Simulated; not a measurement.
# Exchange in CuSO₄, computed in two ways

CuSO₄, orthorhombic, space group Pnma (No. 62); a = 8.409 Å, b = 6.709 Å and c = 4.833 Å. Both sets of couplings belong to the same antiferromagnetic state, computed with PBEsol+U (a plane-wave cutoff of 420 eV and 4 × 4 × 6 k-points), with U = 6 eV on Cu d. One comes from small turns of the moments, whose directions were held while everything else could respond; the other from the magnetic force theorem: the moments turn rigidly by small angles and nothing else responds. Energies follow E = −Σ J(ij) e(i)·e(j) with each pair counted twice, so J > 0 favours parallel moments.

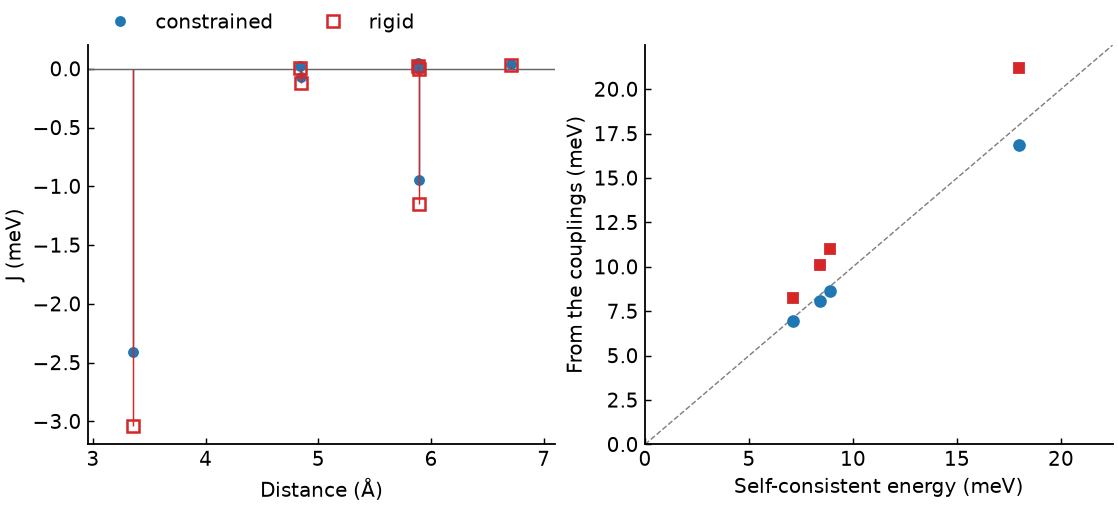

At 3.35 Å, where coupling is strongest, J is −2.41 meV with constrained and −3.04 meV with rigid moments. The second plot sets the energies of four other collinear orders, as the couplings predict them, against self-consistent runs (all per magnetic atom and from this state). The constrained set is off by 1.16 meV at most, the rigid one by 3.21 meV, and the constrained set is closer for every order. Rigid moments are the cheaper approximation; they can miss the size of a coupling and at times its sign. Whether the real crystal orders in this way isn't compared here.

What the underlying runs cost (PBEsol+U, spin-polarised, CuSO4, 24 atoms, k-mesh 4×4×6, cutoff 420 eV), all on 1 × NVIDIA GB200 (shared by up to 2 runs) with 32 threads of Arm Neoverse V2, shared host:

| run | runs | wall time |
| --- | --- | --- |
| SCF | 4 | 3.9 to 12 s each |
| SCF, exchange couplings and bands, from a saved state | 2 | 14 to 41 s each |

Each time is that of one step. Some steps read the files of earlier runs, which need not all be listed here.
